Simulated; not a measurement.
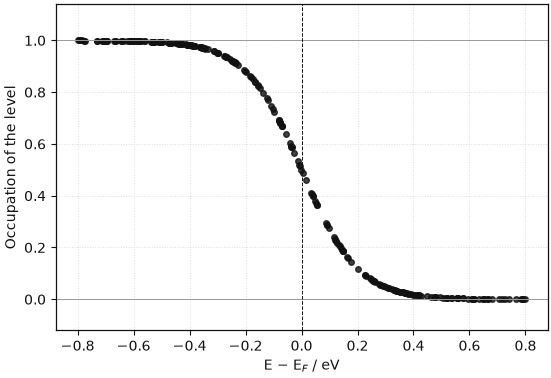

Occupations of the one-electron levels of the k mesh against their energy, from a run on AlFe$_{2}$, space group P6/mmm (No. 191), 3 atoms in the cell, with the program.

Which smearing scheme was used (Fermi-Dirac, Gaussian, Methfessel-Paxton or cold), and about what width?

Fermi-Dirac smearing with a width of 0.1 eV. The occupations stay between 0 and 1 and have long exponential tails; the slope at the Fermi level is 1/(4 × width).

Time and hardware: the run behind this (3 atoms in its input) took 2.3 s (wall time) on one thread of Arm Neoverse V1. The host was shared, so the time is rough. The program was a development build.
